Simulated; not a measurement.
# InAs: what the fields show

```xyz
4
Lattice="4.3114 0.0000 0.0000 -2.1557 3.7338 0.0000 0.0000 0.0000 7.0888" Properties=species:S:1:pos:R:3 pbc="T T T"
In    0.0000    2.4892    0.0042
In    2.1557    1.2446    3.5486
As    0.0000    2.4892    2.6577
As    2.1557    1.2446    6.2020
```

Space group P6₃mc; a structure from a database of computed crystals, not necessarily the ambient phase.

These are results of an electronic-structure code, Kohn-Sham DFT of a periodic cell, HISS, built-in PAW, not measurements.

Core electrons are frozen (PAW), and the valence fields are smoothed inside the atomic spheres.

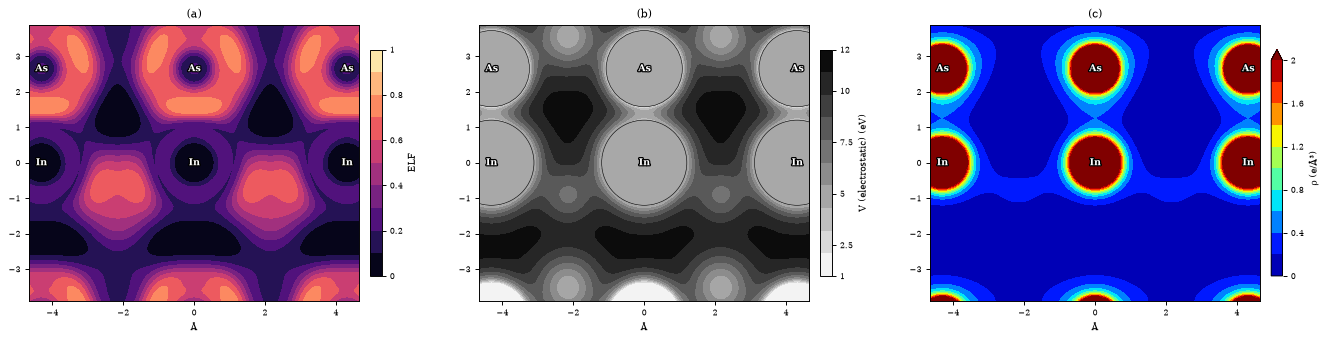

Figure 1. (a) electron localisation function; (b) electrostatic potential (local pseudopotential plus Hartree) felt by an electron; (c) valence pseudo-density on the (100) plane of the conventional cell. Grey discs cover the atomic cores in the potential map.

Interpret the plot.

The section cuts through In and As sites.
In–As (2.65 Å): the density is about 0.41 e/Å³ at the midpoint; the ELF peaks at about 0.80 between the atoms; localised, covalent bonding.
Between the atoms the lowest density in this plane is 0.02 e/Å³.
Outside the cores the potential energy rises away from the atoms and is highest about 2.4 Å from the nearest atoms; its zero is arbitrary.

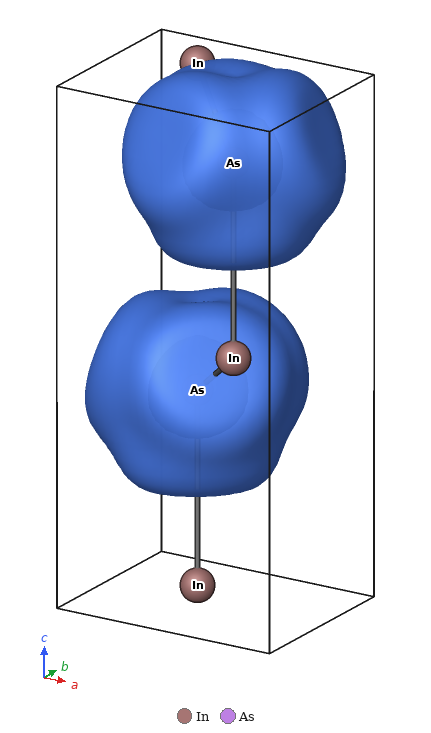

Figure 2. Isosurface of the ELF at 0.55 (blue), seen slightly off an axis. Only the valence region is drawn (cores and ρ < 0.01 e/Å³ removed). Sticks mark near contacts.

Identify the bonds, lone pairs and shells in this picture.

At this value the surface marks out two regions on As in which the atom's valence shell and bonds are merged, counted in one cell of 4 atoms. Regions shared between cells count once. Along the contacts the grid gives the following. In–As (2.64 Å): the ELF peaks at about 0.80 between the atoms; a covalent bond.

Metal or insulator at this level of theory?

It is gapped, with a Kohn–Sham gap of 0.72 eV on the k-point mesh (the band edges may lie off the mesh, which would make the gap smaller).

Time and hardware: the HISS band structure behind this (4 atoms in its input) took 5.2 min of wall time on 2 threads of Arm Neoverse V2, with a peak memory of 1.4 GiB. Command: `dft run input.yaml --threads 2 --pin off --max-ram 5632MiB --backend cpu --events-out ev --progress --plain --runs-dir out`. The host was shared, and the program was a development build.
